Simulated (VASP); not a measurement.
# Atoms in MnO

Manganosite (MnO), cubic, space group Fm3̄m (No. 225), with a = 4.457 Å. Cell and atoms were relaxed with PBEsol+U in VASP.

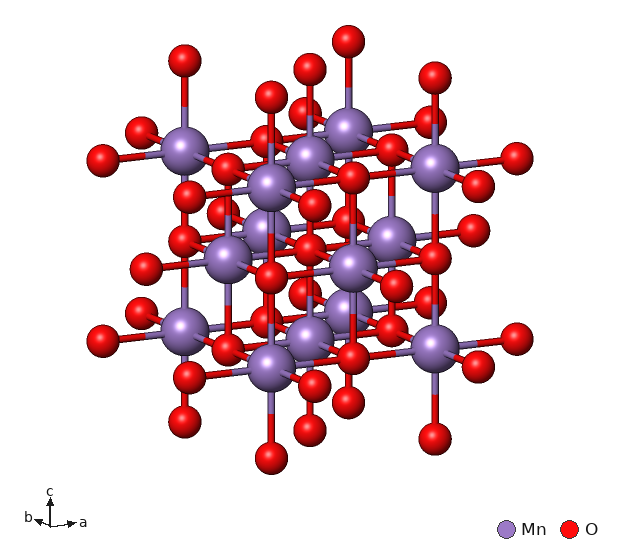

Atoms beyond the cell are drawn where they complete the neighbours of those inside.

## Read from the plot

1. How many O atoms surround each Mn, and how are they arranged?
2. And seen from O: to which atoms is it bound?
3. Which formula do these two numbers give?

## Answers

1. Six O, at the corners of a regular octahedron, 2.23 Å away.
2. To six Mn.
3. Each Mn has 6 bonds to O and each O has 6 to Mn, so there is 6/6 = 1 O for each Mn: MnO.

The run (VASP, cell relaxation, PBEsol+U, spin-polarised, MnO, 2 atoms, k-mesh 8×8×8, cutoff 520 eV) took 12 s on 2 MPI ranks of Intel Xeon 6975P-C (Granite Rapids), shared host.
